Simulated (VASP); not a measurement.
# Infrared lines of Al₂O₃

Corundum (Al₂O₃), trigonal, space group R3̄c (No. 167); a = 4.734 Å and c = 12.899 Å. Zone-centre modes computed with LDA in VASP (6 × 6 × 6 k-points), at the computed lattice constants. Each line is drawn with a width of 6 cm⁻¹, chosen for the plot; the lines are those of transverse modes, and the longitudinal ones of polar modes lie higher.

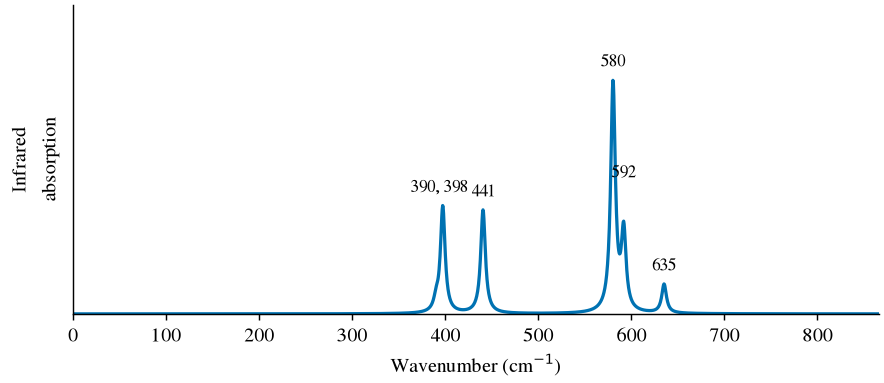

Of the 30 modes at the zone centre three are acoustic. The other 27 lie at 18 frequencies. In the infrared spectrum the mode at 580.5 cm⁻¹ stands out.

Run time: 6.1 min on 8 MPI ranks of Intel Xeon 6975P-C (Granite Rapids), shared host (VASP, DFPT phonons and dielectric response, LDA, Al2O3, 10 atoms, k-mesh 6×6×6, cutoff 560 eV).
